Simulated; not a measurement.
**EuAl4Si2Rh2 (slab): density, localisation and related maps**

The calculation's input:

```
crystal:
  lattice:
    - [4.1994409099, 0.0, 0.0]
    - [0.0, 4.1994409099, 0.0]
    - [0.0, 0.0, 23.3023882536]
  atoms:
    - { symbol: Rh, position: [0.0, 0.0, 0.3218554218] }
    - { symbol: Al, position: [0.0, 0.5, 0.3817567379] }
    - { symbol: Al, position: [0.5, 0.0, 0.3817567379] }
    - { symbol: Si, position: [0.5, 0.5, 0.4490816817] }
    - { symbol: Eu, position: [0.0, 0.0, 0.5], spin: 7.57 }
    - { symbol: Si, position: [0.5, 0.5, 0.5509183183] }
    - { symbol: Al, position: [0.0, 0.5, 0.6182432621] }
    - { symbol: Al, position: [0.5, 0.0, 0.6182432621] }
    - { symbol: Rh, position: [0.0, 0.0, 0.6781445782] }
basis:
  ecutwfc: 420
kpoints:
  mp_grid: { grid: [6, 6, 1] }
hamiltonian:
  xc: pbe
  hubbard: { sites: [{ species: Eu, l: f, u_eff: 6.0 }] }
scf:
  occupations: { method: gaussian, width: 0.1 }
  lower_state_search: "off"
output:
  forces: true
  eigenvalues: true
  hubbard: { sites: [{ species: Eu, l: f }] }
  populations: true
  write_density: true
  write_potential: true
  elf: true
  volumetric_format: npy
magnetization:
  spin_polarized: true
efield:
  axis: 3
  dipole_correction: true
  ramp_width: 0.04
```

Launched as:

```sh
dft run input.yaml --threads 2 --pin off --max-ram 5632MiB --backend cpu --events-out ev --progress --plain --runs-dir out
```

Not relaxed (largest force 1.7 eV/Å); Hubbard U of 6 eV on Eu f only; spin-polarised.

Computed with DFT PBE+U, scalar-relativistic, plane waves, PAW.

In a PAW calculation such maps are meaningful between the atoms, not at the nuclei.

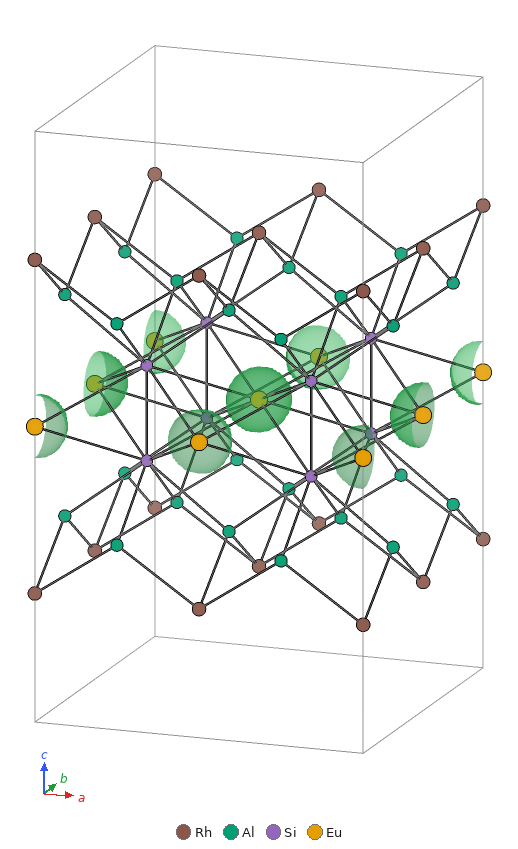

Figure 1. Isosurfaces of the spin density (up minus down) at +0.5 (green) and −0.5 e/Å³ (red), seen slightly off an axis. Sticks mark near contacts.

Where is the spin, and how is it ordered?

The largest spin moments sit on Eu: +6.9 μB in one cell of 9 atoms: a single local moment. The cell of the calculation (9 atoms) carries 7.2 μB of net spin moment. Only one sign reaches the isovalue.

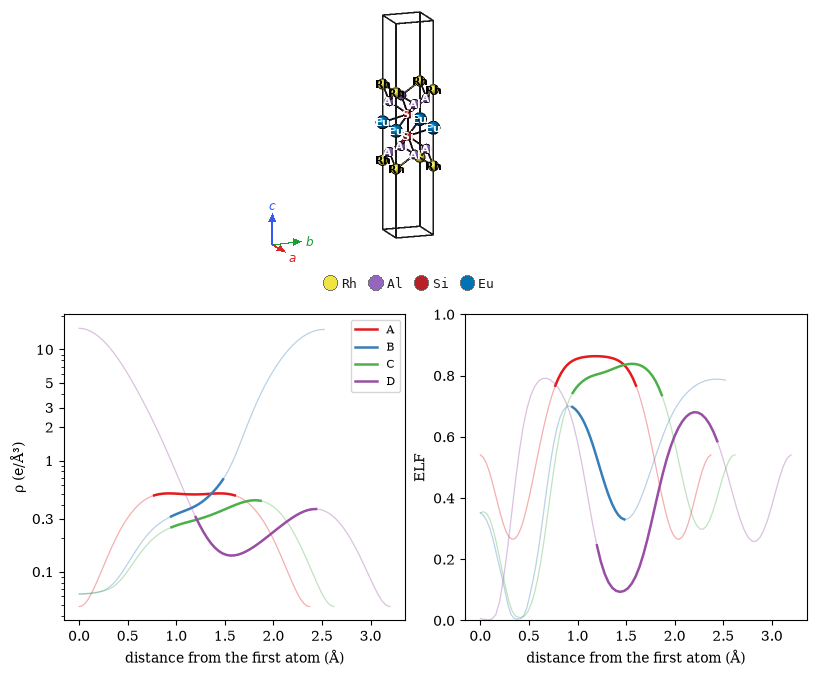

Figure 2. Valence pseudo-density and ELF along straight lines between neighbouring atoms. Thin, pale parts lie inside the atomic spheres. The structure is drawn too.

Which curve belongs to which contact (Al–Rh, Al–Si, Eu–Si and Si–Si)? The first atom named is at distance zero.

Curve A: Si–Si (2.37 Å): ρ is about 0.5 e/Å³ halfway; the ELF peaks at about 0.85 between the atoms. Curve B: Al–Rh (2.52 Å): ρ is about 0.42 e/Å³ halfway; the ELF is about 0.45 at the midpoint. Curve C: Al–Si (2.62 Å): the density is about 0.31 e/Å³ at the midpoint; the ELF peaks at about 0.85 between the atoms. Curve D: Eu–Si (3.20 Å): ρ at the midpoint is about 0.14 e/Å³; the ELF peaks at about 0.70 in the valence shell of Si, 1.0 Å from its nucleus, and drops to about 0.10 between the two atoms.

Does the calculation give a band gap?

It is metallic or semimetallic at this level of theory: no gap opens.

Timing: the PBE+U single point behind this (9 atoms in its input) took 37 s (wall time) on 2 threads of Intel Xeon Platinum 8488C (Sapphire Rapids), with a peak memory of 0.93 GiB. The host was shared, so the time is rough. The program was a development build.
